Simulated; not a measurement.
# C on a Al(110) slab cut from the Fm-3m phase: a line through a two-coordinate scan

How does the energy of C on a Al(110) slab cut from the Fm-3m phase (4 atoms of substrate and one adsorbate in a 1 × 1 cell) vary with position of C5 along the second surface vector, from above Al4, at position of C5 along the first surface vector, from above Al4 = 0.500?

Computed with an electronic-structure code (DFT PBE, scalar-relativistic, plane waves, PAW, unless a step's input says otherwise).

3 further runs of the same task are left out: 3 set aside as unsound or not needed.

### Step 1. The starting structure

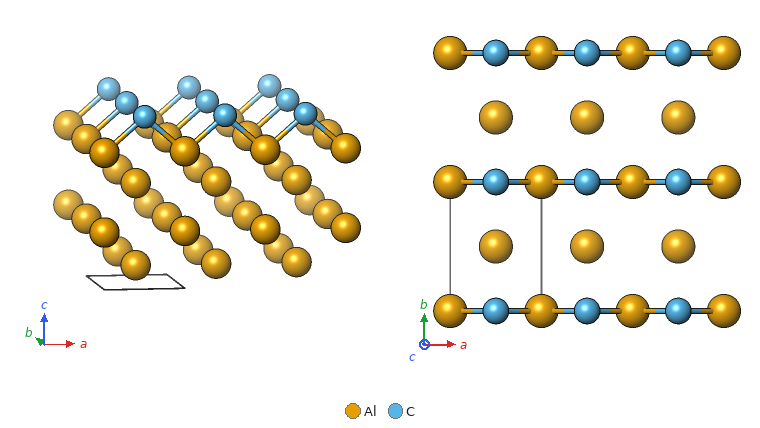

The starting structure, seen from the side (left, normal up) and from above (right) (aluminium amber, carbon blue; 3×2 surface cells, with atoms on the cell's edges repeated; the outline under the slab is one cell, and the vacuum is left out).

As a file:

```xyz
5
Lattice="2.8568 0.0000 0.0000 0.0000 4.0401 0.0000 0.0000 0.0000 19.7433" Properties=species:S:1:pos:R:3 pbc="T T T"
Al    1.4284    2.0200    4.0000
Al    0.0000    0.0000    5.4284
Al    1.4284    2.0200    6.9012
Al    0.0000    0.0000    8.2433
C     1.4284    0.0000    9.4891
```

This is the geometry of the first run shown, built on a cell relaxed beforehand with the same method.

### Step 2. The scan

Atoms count from 1 in the order of the input.

C is moved over the surface cell; relaxed at each place: the height of the adsorbate's atoms; substrate rigid; the origin of the map has the adsorbate above Al4.

- position of C5 along the first surface vector, from above Al4: 6 values from 0.000 to 0.833, periodic
- position of C5 along the second surface vector, from above Al4: 10 values from 0.0 to 0.9, periodic

Relaxed at each point: the height of the adsorbate's atoms; substrate rigid. Points are written as (first, second).

The two vectors of the plane (Å): (2.857, 0.000, 0.000); (0.000, 4.040, 0.000).

### Step 3. Point (3/6, 0/10) of the map's two axes

Contents of input.yaml:

```yaml
crystal:
  lattice:
    - [2.8567582919, 0.0, 0.0]
    - [0.0, 4.0400663209, 0.0]
    - [0.0, 0.0, 19.7432786534]
  atoms:
    - { symbol: Al, position: [0.5, 0.5, 0.2026005949] }
    - { symbol: Al, position: [0.0, 0.0, 0.2749482111] }
    - { symbol: Al, position: [0.5, 0.5, 0.3495466412] }
    - { symbol: Al, position: [0.0, 0.0, 0.4175232897] }
    - { symbol: C, position: [0.5, 0.0, 0.4806220193] }
basis:
  ecutwfc: 420
kpoints:
  mp_grid: { grid: [9, 7, 1] }
hamiltonian:
  xc: pbe
  pseudopotentials: { kind: paw, paw: { folder: soft_1 } }
scf:
  occupations: { method: gaussian, width: 0.1 }
output:
  forces: true
  eigenvalues: true
relax:
  adjacent_minimum: "off"
  f_tol: 0.025
  max_steps: 16
  constraints: [{ sites: [0, 1, 2, 3] }, { sites: [4], fix: xy }]
efield:
  axis: 3
  dipole_correction: true
  ramp_width: 0.04
```

On the command line:

```
$ dft run input.yaml --threads 1 --pin off --max-ram 3072MiB --backend cpu --events-out ev --progress --plain --runs-dir out
```

What it wrote:

```text
Warning: RAYON_NUM_THREADS=1 ignored (pool sized by the plan → 1); use --threads N
Engine: dft, x86_64-unknown-linux-gnu
Pseudopotentials: kind: paw
Pseudopotential: Al, paw, valence charge 3, recommended cutoff 420 eV (normal), <dir>
Pseudopotential: C, paw, valence charge 4, recommended cutoff 420 eV (normal), <dir>
Functional definition: PBE
  parameter kappa = 0.804
  parameter beta = 0.06672455060314922
  exchange = pbe_x(kappa = kappa, mu = beta*pi^2/3)
  correlation = pbe_c(beta = beta)
Crystal: 5 atoms, lattice volume = 227.867 Å³
Basis set: ecut = 420 eV, 4481 PW (Γ), exchange–correlation on 40×60×270 points (8 copies of the dense FFT grid, shifted against one another)
Bands: 13, of which v1, the nominal top of the filled ones, is band 8 counted from 1 (7 counted from 0)
Symmetry: 4 space group operations
Space group: Pmm2 (ITA 25), of the structure as read, at distance tolerance 6.1e-5 Å
k-points: 20 of 63
Non-local potential: Al, projectors of the file, l = 0: 2, l = 1: 2, l = 2: 1
Non-local potential: C, projectors of the file, l = 0: 2, l = 1: 2, l = 2: 1
PAW form: soft (Blöchl's): semilocal exchange-correlation on the pseudo side does not see the compensation charge
PAW one-centre angular grid: Al, 110 points (default); XC on 64 Gauss nodes
PAW one-centre angular grid: C, 110 points (default); XC on 64 Gauss nodes
Initial density: superposition of atomic densities (neutral atoms: chi_scale 0, normalization atom)
Initial wavefunctions: pseudopotential atomic-orbital guess
Functional: x = pbe(κ = 0.804, μ = 0.2195149727645171), c = pbe(β = 0.06672455060314922)
SCF iter   1: F=—  HF=-2398.596178 eV  |F-HF|=—  |Δ(HF+E_count)|=         —  Δρ=6.09e-2  dr2=5.82e1  ethr=3.10e-3  p=0.000 e·Å  D=9.54e-8 V/Å  ΔV_dip=-0.00 eV  dr2_dipole=2.31e1  V_vac-E_F(+/−)=7.51/7.51 eV  ⟨swp⟩=8.5  Hψ=2137  notcnv=0
efield: sawtooth ramp at fractional position 0.8216 (placed from the atoms, in the widest stretch of the axis that holds none; the zero of the levels goes with the place), width 0.0400; the density the first Hamiltonian is built on has a dipole p = 0.000 e·Å; the dipole correction subtracts the counter field D = 9.54e-8 V/Å, which shifts the + side's vacuum level by -0.00 eV against the − side's; the planar-averaged density in the ramp window peaks in size at 8.4e-8 e/Å³
preconditioner: auto → LDOS  [metal: Δε(μ)=0.003 eV  Ē_g=6.992 eV  σ=0.100 eV  W_gap=0.02  n_scr=20 (ndim 8)  ℏωp=9.8 eV  f_vac=0.502  D(μ)=2.04/eV (n_scr^D=8)  β→1.0]
SCF iter   2: F=—  HF=-2396.770391 eV  |F-HF|=—  |Δ(HF+E_count)|=    1.83e0  Δρ=4.24e-2  dr2=2.07e1  ethr=3.10e-3  p=-0.177 e·Å  D=-1.41e-1 V/Å  ΔV_dip=2.78 eV  dr2_dipole=5.26e0  V_vac-E_F(+/−)=6.95/4.17 eV  ⟨swp⟩=4.5  Hψ=912  notcnv=0  defer=12
SCF iter   3: F=—  HF=-2395.578655 eV  |F-HF|=—  |Δ(HF+E_count)|=    1.19e0  Δρ=6.66e-3  dr2=3.51e-1  ethr=3.10e-3  p=-0.124 e·Å  D=-9.89e-2 V/Å  ΔV_dip=1.95 eV  dr2_dipole=1.16e-1  V_vac-E_F(+/−)=7.00/5.05 eV  ⟨swp⟩=2.8  Hψ=672  notcnv=0  defer=11
SCF iter   4: F=—  HF=-2395.539241 eV  |F-HF|=—  |Δ(HF+E_count)|=   3.94e-2  Δρ=2.88e-3  dr2=6.44e-2  ethr=2.20e-3  p=-0.179 e·Å  D=-1.42e-1 V/Å  ΔV_dip=2.81 eV  dr2_dipole=7.62e-3  V_vac-E_F(+/−)=7.08/4.27 eV  ⟨swp⟩=2.6  Hψ=492  notcnv=0  defer=9
SCF iter   5: F=—  HF=-2395.534775 eV  |F-HF|=—  |Δ(HF+E_count)|=   4.47e-3  Δρ=6.91e-4  dr2=3.71e-3  ethr=4.02e-4  p=-0.177 e·Å  D=-1.41e-1 V/Å  ΔV_dip=2.78 eV  dr2_dipole=1.52e-3  V_vac-E_F(+/−)=7.05/4.27 eV  ⟨swp⟩=2.5  Hψ=422  notcnv=0  defer=9
SCF iter   6: F=—  HF=-2395.534520 eV  |F-HF|=—  |Δ(HF+E_count)|=   2.54e-4  Δρ=1.73e-4  dr2=3.59e-4  ethr=2.32e-5  p=-0.181 e·Å  D=-1.44e-1 V/Å  ΔV_dip=2.84 eV  dr2_dipole=9.91e-5  V_vac-E_F(+/−)=7.04/4.21 eV  ⟨swp⟩=2.2  Hψ=415  notcnv=0  defer=8
SCF iter   7: F=—  HF=-2395.534525 eV  |F-HF|=—  |Δ(HF+E_count)|=   4.94e-6  Δρ=6.23e-5  dr2=1.07e-4  ethr=2.24e-6  p=-0.182 e·Å  D=-1.44e-1 V/Å  ΔV_dip=2.85 eV  dr2_dipole=2.54e-5  V_vac-E_F(+/−)=7.05/4.20 eV  ⟨swp⟩=2.2  Hψ=361  notcnv=0  defer=8
SCF iter   8: F=-2395.534516 eV  HF=-2395.534519 eV  |F-HF|=2.93e-6  |Δ(HF+E_count)|=   6.74e-6  Δρ=1.99e-5  dr2=3.85e-6  ethr=9.77e-8  p=-0.182 e·Å  D=-1.44e-1 V/Å  ΔV_dip=2.85 eV  dr2_dipole=5.33e-7  V_vac-E_F(+/−)=7.05/4.20 eV  ⟨swp⟩=10.7  Hψ=1904  notcnv=0
SCF 1 converged in 8 iterations: F = -2395.534516 eV  dr2 = 3.85e-6
relax step   1: F+E_penalty+E_count = -2395.53451574 eV  Δ(F+E_penalty+E_count) = +0.000e0 eV  max|allowed force component| = 6.799e-1 eV/Å  Δτ_max = 0.0000 Å  (8 SCF iters, dr2 threshold 1.56e-5 eV, accepted)
Initial density: handed on by an earlier stage of this run
Initial wavefunctions: those handed on with the density
iter 1 solved again at ethr=1.62e-4 eV; its pass at ethr=3.10e-3 eV (dr2=2.59e-2 eV) is discarded
SCF iter   1: F=—  HF=-2395.549093 eV  |F-HF|=—  |Δ(HF+E_count)|=         —  Δρ=1.38e-3  dr2=2.56e-2  ethr=1.62e-4  p=-0.182 e·Å  D=-1.44e-1 V/Å  ΔV_dip=2.85 eV  dr2_dipole=8.17e-3  V_vac-E_F(+/−)=7.03/4.18 eV  ⟨swp⟩=1.0  Hψ=1024  notcnv=0  defer=4
efield: sawtooth ramp at fractional position 0.8216 (handed on by an earlier solve), width 0.0400; the density the first Hamiltonian is built on has a dipole p = -0.182 e·Å; the dipole correction subtracts the counter field D = -1.44e-1 V/Å, which shifts the + side's vacuum level by +2.85 eV against the − side's; the planar-averaged density in the ramp window peaks in size at 9.2e-7 e/Å³
preconditioner: auto → LDOS  [insulator: Δε(μ)=0.197 eV  Ē_g=6.280 eV  σ=0.100 eV  W_gap=0.54  n_scr=20 (ndim 8)  ℏωp=9.8 eV  f_vac=0.520  D(μ)=1.32/eV (n_scr^D=6)  ε∞_Penn≈3.5  β→1.0]
SCF iter   2: F=—  HF=-2395.548962 eV  |F-HF|=—  |Δ(HF+E_count)|=   1.31e-4  Δρ=1.37e-3  dr2=3.02e-2  ethr=1.60e-4  p=-0.179 e·Å  D=-1.42e-1 V/Å  ΔV_dip=2.81 eV  dr2_dipole=1.08e-2  V_vac-E_F(+/−)=7.04/4.22 eV  ⟨swp⟩=2.2  Hψ=390  notcnv=0  defer=4
SCF iter   3: F=—  HF=-2395.547378 eV  |F-HF|=—  |Δ(HF+E_count)|=   1.58e-3  Δρ=1.08e-4  dr2=2.09e-4  ethr=1.60e-4  p=-0.182 e·Å  D=-1.44e-1 V/Å  ΔV_dip=2.85 eV  dr2_dipole=8.94e-5  V_vac-E_F(+/−)=7.06/4.20 eV  ⟨swp⟩=1.0  Hψ=250  notcnv=0  defer=4
SCF iter   4: F=-2395.547356 eV  HF=-2395.547375 eV  |F-HF|=1.88e-5  |Δ(HF+E_count)|=   3.24e-6  Δρ=5.82e-5  dr2=2.08e-5  ethr=1.81e-7  p=-0.182 e·Å  D=-1.44e-1 V/Å  ΔV_dip=2.85 eV  dr2_dipole=1.11e-6  V_vac-E_F(+/−)=7.05/4.21 eV  ⟨swp⟩=8.3  Hψ=1894  notcnv=0
SCF 2 converged in 4 iterations: F = -2395.547356 eV  dr2 = 2.08e-5
relax step   2: F+E_penalty+E_count = -2395.54735608 eV  Δ(F+E_penalty+E_count) = -1.284e-2 eV  max|allowed force component| = 4.675e-1 eV/Å  Δτ_max = 0.0225 Å  (4 SCF iters, dr2 threshold 2.89e-5 eV, accepted)
iter 1 solved again at ethr=8.00e-4 eV; its pass at ethr=3.10e-3 eV (dr2=1.28e-1 eV) is discarded
SCF iter   1: F=—  HF=-2395.567167 eV  |F-HF|=—  |Δ(HF+E_count)|=         —  Δρ=3.10e-3  dr2=1.25e-1  ethr=8.00e-4  p=-0.182 e·Å  D=-1.44e-1 V/Å  ΔV_dip=2.85 eV  dr2_dipole=4.05e-2  V_vac-E_F(+/−)=7.01/4.16 eV  ⟨swp⟩=1.0  Hψ=1128  notcnv=0  defer=8
efield: sawtooth ramp at fractional position 0.8216 (handed on by an earlier solve), width 0.0400; the density the first Hamiltonian is built on has a dipole p = -0.182 e·Å; the dipole correction subtracts the counter field D = -1.44e-1 V/Å, which shifts the + side's vacuum level by +2.85 eV against the − side's; the planar-averaged density in the ramp window peaks in size at 1.1e-6 e/Å³
preconditioner: auto → LDOS  [insulator: Δε(μ)=0.206 eV  Ē_g=6.241 eV  σ=0.100 eV  W_gap=0.61  n_scr=20 (ndim 8)  ℏωp=9.8 eV  f_vac=0.518  D(μ)=1.36/eV (n_scr^D=6)  ε∞_Penn≈3.5  β→1.0]
SCF iter   2: F=—  HF=-2395.563968 eV  |F-HF|=—  |Δ(HF+E_count)|=   3.20e-3  Δρ=2.38e-3  dr2=9.25e-2  ethr=7.83e-4  p=-0.175 e·Å  D=-1.39e-1 V/Å  ΔV_dip=2.75 eV  dr2_dipole=3.35e-2  V_vac-E_F(+/−)=7.02/4.27 eV  ⟨swp⟩=2.5  Hψ=367  notcnv=0  defer=8
SCF iter   3: F=—  HF=-2395.559012 eV  |F-HF|=—  |Δ(HF+E_count)|=   4.96e-3  Δρ=3.29e-4  dr2=7.50e-4  ethr=5.78e-4  p=-0.182 e·Å  D=-1.44e-1 V/Å  ΔV_dip=2.85 eV  dr2_dipole=1.74e-4  V_vac-E_F(+/−)=7.06/4.22 eV  ⟨swp⟩=1.1  Hψ=283  notcnv=0  defer=8
SCF iter   4: F=—  HF=-2395.558832 eV  |F-HF|=—  |Δ(HF+E_count)|=   1.80e-4  Δρ=7.57e-5  dr2=3.86e-5  ethr=4.69e-6  p=-0.181 e·Å  D=-1.44e-1 V/Å  ΔV_dip=2.84 eV  dr2_dipole=7.33e-6  V_vac-E_F(+/−)=7.06/4.22 eV  ⟨swp⟩=2.2  Hψ=438  notcnv=0  defer=8
SCF iter   5: F=-2395.558836 eV  HF=-2395.558837 eV  |F-HF|=7.91e-7  |Δ(HF+E_count)|=   4.76e-6  Δρ=1.93e-5  dr2=2.50e-6  ethr=8.54e-8  p=-0.181 e·Å  D=-1.44e-1 V/Å  ΔV_dip=2.84 eV  dr2_dipole=3.36e-7  V_vac-E_F(+/−)=7.07/4.22 eV  ⟨swp⟩=10.6  Hψ=1734  notcnv=0
SCF 3 converged in 5 iterations: F = -2395.558836 eV  dr2 = 2.50e-6
relax step   3: F+E_penalty+E_count = -2395.55883595 eV  Δ(F+E_penalty+E_count) = -1.148e-2 eV  max|allowed force component| = 8.449e-3 eV/Å  Δτ_max = 0.0510 Å  (5 SCF iters, dr2 threshold 1.37e-5 eV, accepted)
iter 1 solved again at ethr=1.56e-8 eV; its pass at ethr=3.10e-3 eV (dr2=2.50e-6 eV) is discarded
SCF iter   1: F=—  HF=-2395.558828 eV  |F-HF|=—  |Δ(HF+E_count)|=         —  Δρ=1.91e-5  dr2=2.50e-6  ethr=1.56e-8  p=-0.181 e·Å  D=-1.44e-1 V/Å  ΔV_dip=2.84 eV  dr2_dipole=3.57e-7  V_vac-E_F(+/−)=7.07/4.22 eV  ⟨swp⟩=1.0  Hψ=1000  notcnv=0
efield: sawtooth ramp at fractional position 0.8216 (handed on by an earlier solve), width 0.0400; the density the first Hamiltonian is built on has a dipole p = -0.181 e·Å; the dipole correction subtracts the counter field D = -1.44e-1 V/Å, which shifts the + side's vacuum level by +2.84 eV against the − side's; the planar-averaged density in the ramp window peaks in size at 1.1e-6 e/Å³
preconditioner: auto → LDOS  [insulator: Δε(μ)=0.201 eV  Ē_g=6.255 eV  σ=0.100 eV  W_gap=0.52  n_scr=20 (ndim 8)  ℏωp=9.8 eV  f_vac=0.518  D(μ)=1.22/eV (n_scr^D=6)  ε∞_Penn≈3.5  β→1.0]
SCF iter   2: F=—  HF=-2395.558838 eV  |F-HF|=—  |Δ(HF+E_count)|=   1.05e-5  Δρ=1.17e-5  dr2=3.87e-6  ethr=1.56e-8  p=-0.181 e·Å  D=-1.44e-1 V/Å  ΔV_dip=2.84 eV  dr2_dipole=7.37e-7  V_vac-E_F(+/−)=7.06/4.22 eV  ⟨swp⟩=2.7  Hψ=389  notcnv=0
SCF iter   3: F=—  HF=-2395.558838 eV  |F-HF|=—  |Δ(HF+E_count)|=   2.71e-7  Δρ=2.65e-6  dr2=1.96e-7  ethr=1.56e-8  p=-0.181 e·Å  D=-1.44e-1 V/Å  ΔV_dip=2.84 eV  dr2_dipole=5.82e-8  V_vac-E_F(+/−)=7.06/4.22 eV  ⟨swp⟩=1.9  Hψ=285  notcnv=0
SCF iter   4: F=-2395.558838 eV  HF=-2395.558838 eV  |F-HF|=1.04e-8  |Δ(HF+E_count)|=  8.79e-10  Δρ=1.33e-6  dr2=1.36e-8  ethr=6.25e-10  p=-0.181 e·Å  D=-1.44e-1 V/Å  ΔV_dip=2.84 eV  dr2_dipole=1.15e-9  V_vac-E_F(+/−)=7.06/4.22 eV  ⟨swp⟩=6.5  Hψ=1071  notcnv=0
SCF 4 converged in 4 iterations: F = -2395.558838 eV  dr2 = 1.36e-8
relax step   4: F+E_penalty+E_count = -2395.55883810 eV  Δ(F+E_penalty+E_count) = -2.150e-6 eV  max|allowed force component| = 8.754e-3 eV/Å  Δτ_max = 0.0000 Å  (4 SCF iters, accepted)
SCF converged after 4 iterations
Free energy (F): -2395.558838 eV
Harris-Foulkes:  -2395.558838 eV  (|F-HF|=1.04e-8)
Internal energy: -2395.552741 eV  (E = F + TS)
E sigma→0 (E₀):  -2395.555790 eV
Entropy (-TS):   -0.006097 eV (-1.219 meV/atom)
Fermi energy:    -1.299543 eV
Dipole field:    D = -0.143988 V/Å  (p = -0.181320 e·Å, saw-weighted, corrected)
Work function:   Φ+ = 7.0644 eV   Φ− = 4.2216 eV
Levels:          The Fermi level and band energies are counted from a zero that moves with the ramp; work functions are not
--- Per-component energies (eV) ---
  E_band       = -87.276366
  E_kinetic    = 162.203699
  E_local      = -2750.531258  (includes V_loc(G=0)·N_el)
  E_nonlocal   = 66.774566
  E_hartree    = 1310.298315
  E_xc         = -191.794317
  E_vxc        = -166.450602  (∫ρ·V_xc dr)
  E_paw        = -1976.618754  (= ΣΔE_a)
  E_vpaw       = -20.479138  (= ΣTr[D̂ρ^β])
  E_aug_tail   = 0.000003  (compensation charges beyond the density's cutoff)
  E_efield     = 0.013054  (sawtooth field / dipole correction)
  E_vefield    = 0.610186  (∫n·V_field dr)
  E_ewald      = 984.101950
  E_smearing   = -0.006097  (= −TS)
  E_closure    = 0.000000  (closes the sum)
  Σ components = -2395.558838   (vs F -2395.558838, Δ=0.00e0)
--- Forces (eV/Å), atoms counted from 1 ---
  atom   1  Al     0.00000000     0.00000000     0.22520891
  atom   2  Al     0.00000000     0.00000000    -0.21197293
  atom   3  Al     0.00000000     0.00000000     0.01154000
  atom   4  Al     0.00000000     0.00000000    -0.01601763
  atom   5  C      0.00000000     0.00000000    -0.00875397
  max |Σ_I F_I| component: 4.39e-6 eV/Å
--- Band table (eV; the first three rows and the last of 20) ---
  k-point 0: bands = ["-12.4340", "-10.9107", "-8.1812", "-4.6361", "-3.4023", "-2.2614", "-1.9915", "-1.5003", "-0.2849", "0.0120", "0.0603", "1.6159", "2.9903"]
  k-point 1: bands = ["-12.3510", "-10.7648", "-8.0406", "-5.0057", "-4.4637", "-2.9789", "-1.9376", "-1.0693", "0.0215", "0.1349", "0.6003", "2.3598", "2.5951"]
  k-point 2: bands = ["-12.1555", "-10.3136", "-7.6296", "-6.8014", "-4.4829", "-4.1355", "-2.1446", "-1.6018", "0.0430", "0.8655", "1.0596", "3.0933", "3.4575"]
  k-point 19: bands = ["-10.1449", "-6.2063", "-5.2768", "-4.8740", "-4.0496", "-3.6107", "-2.9949", "-2.6015", "-1.9532", "-0.9752", "-0.6817", "0.3666", "0.7839"]
--- Relaxed structure (4 steps of the walk, 4 accepted, 0 SCFs on fresh bases) ---
  F+E_penalty+E_count = -2395.55883810 eV   max|allowed force component| = 8.754e-3 eV/Å
  atoms:
    - { symbol: Al, position: [0.5, 0.49999999999999994, 0.20260059489999996] }
    - { symbol: Al, position: [0.0, 0.0, 0.27494821109999995] }
    - { symbol: Al, position: [0.5, 0.49999999999999994, 0.34954664119999995] }
    - { symbol: Al, position: [0.0, 0.0, 0.4175232897] }
    - { symbol: C, position: [0.5, 0.0, 0.48434587491153425] }
```

Wall time 17 s (1 thread of Intel Xeon Platinum 8488C (Sapphire Rapids), shared host); peak memory 0.43 GiB.

The steps of the relaxation:

| step | E - E(step 1) (eV/cell) | largest force component (eV/Å) |
| --- | --- | --- |
| 1 | 0.0000 | 0.6799 |
| 2 | -0.0128 | 0.4675 |
| 3 | -0.0243 | 0.0084 |
| 4 | -0.0243 | 0.0088 |

Step 1 is the start.

A dipole layer in the vacuum cancels the field that periodic copies would set up if the slab's two faces differ.

Atoms 1, 2, 3, 4, counted from 1, stay fixed.

Read from this run: work function 7.06 eV (top face), 4.22 eV (bottom face); dipole along +c -0.181 e·Å per cell.

### Step 4. The run at (3/6, 1/10) of the map's two axes

Edit input.yaml of step 3 so:

```diff
@@ -10,3 +10,3 @@
     - { symbol: Al, position: [0.0, 0.0, 0.4175232897] }
-    - { symbol: C, position: [0.5, 0.0, 0.4806220193] }
+    - { symbol: C, position: [0.5, 0.1, 0.477529139] }
 basis:
```

On the command line:

```
$ dft run input.yaml --threads 1 --pin off --max-ram 3072MiB --backend cpu --events-out ev --progress --plain --runs-dir out
```

What it wrote:

```text
[... 68 lines left out ...]
SCF 4 converged in 3 iterations: F = -2395.646242 eV  dr2 = 4.37e-9
relax step   4: F+E_penalty+E_count = -2395.64624164 eV  Δ(F+E_penalty+E_count) = -4.265e-7 eV  max|allowed force component| = 1.013e-2 eV/Å  Δτ_max = 0.0000 Å  (3 SCF iters, accepted)
SCF converged after 3 iterations
Free energy (F): -2395.646242 eV
Harris-Foulkes:  -2395.646242 eV  (|F-HF|=1.98e-9)
Internal energy: -2395.639915 eV  (E = F + TS)
E sigma→0 (E₀):  -2395.643078 eV
Entropy (-TS):   -0.006327 eV (-1.265 meV/atom)
Fermi energy:    -1.236421 eV
Dipole field:    D = -0.140087 V/Å  (p = -0.176407 e·Å, saw-weighted, corrected)
Work function:   Φ+ = 6.9489 eV   Φ− = 4.1831 eV
Levels:          The Fermi level and band energies are counted from a zero that moves with the ramp; work functions are not
--- Per-component energies (eV) ---
  E_band       = -87.190478
  E_kinetic    = 162.719247
  E_local      = -2787.484820  (includes V_loc(G=0)·N_el)
  E_nonlocal   = 66.715670
  E_hartree    = 1328.742975
  E_xc         = -191.993665
  E_vxc        = -166.718419  (∫ρ·V_xc dr)
  E_paw        = -1976.656467  (= ΣΔE_a)
  E_vpaw       = -20.522720  (= ΣTr[D̂ρ^β])
  E_aug_tail   = 0.000003  (compensation charges beyond the density's cutoff)
  E_efield     = 0.012356  (sawtooth field / dipole correction)
  E_vefield    = 0.615110  (∫n·V_field dr)
  E_ewald      = 1002.304786
  E_smearing   = -0.006327  (= −TS)
  E_closure    = 0.000000  (closes the sum)
  Σ components = -2395.646242   (vs F -2395.646242, Δ=0.00e0)
--- Forces (eV/Å), atoms counted from 1 ---
  atom   1  Al     0.00000000     0.03954998     0.21292843
  atom   2  Al     0.00000000    -0.04953216    -0.22102703
  atom   3  Al     0.00000000    -0.10649449     0.10201481
  atom   4  Al     0.00000000    -0.34310278    -0.08377365
  atom   5  C      0.00000000     0.45957767    -0.01013207
  max |Σ_I F_I| component: 1.05e-5 eV/Å
--- Band table (eV; the first three rows and the last of 20) ---
  k-point 0: bands = ["-12.5032", "-10.8740", "-8.1103", "-4.5647", "-3.4057", "-2.3329", "-1.9457", "-1.4260", "-0.5125", "-0.0418", "0.3853", "1.6785", "2.9206"]
  k-point 1: bands = ["-12.4185", "-10.7271", "-7.9743", "-5.0051", "-4.3992", "-3.0316", "-1.8868", "-1.0267", "-0.0315", "0.1317", "0.6889", "2.3785", "2.7076"]
  k-point 2: bands = ["-12.2163", "-10.2765", "-7.5852", "-6.7820", "-4.5243", "-4.0787", "-2.1791", "-1.4712", "-0.0081", "0.7621", "1.3739", "3.0957", "3.4993"]
  k-point 19: bands = ["-10.1907", "-6.1937", "-5.3140", "-4.8617", "-4.0310", "-3.5992", "-2.9760", "-2.5866", "-1.9881", "-0.9543", "-0.6492", "0.3978", "0.9323"]
--- Relaxed structure (4 steps of the walk, 4 accepted, 0 SCFs on fresh bases) ---
  F+E_penalty+E_count = -2395.64624164 eV   max|allowed force component| = 1.013e-2 eV/Å
  atoms:
    - { symbol: Al, position: [0.5, 0.49999999999999994, 0.20260059489999996] }
    - { symbol: Al, position: [0.0, 0.0, 0.27494821109999995] }
    - { symbol: Al, position: [0.5, 0.49999999999999994, 0.34954664119999995] }
    - { symbol: Al, position: [0.0, 0.0, 0.4175232897] }
    - { symbol: C, position: [0.5, 0.09999999999999999, 0.4801618838939057] }
```

Wall time 17 s (1 thread of Intel Xeon Platinum 8488C (Sapphire Rapids), shared host); peak memory 0.43 GiB.

The relaxation lowered the energy by 0.010 eV over 4 steps; the largest move was 0.05 Å.

This gives work function 6.95 eV (top face), 4.18 eV (bottom face); dipole along +c -0.176 e·Å per cell.

[end of part 1 of 4]
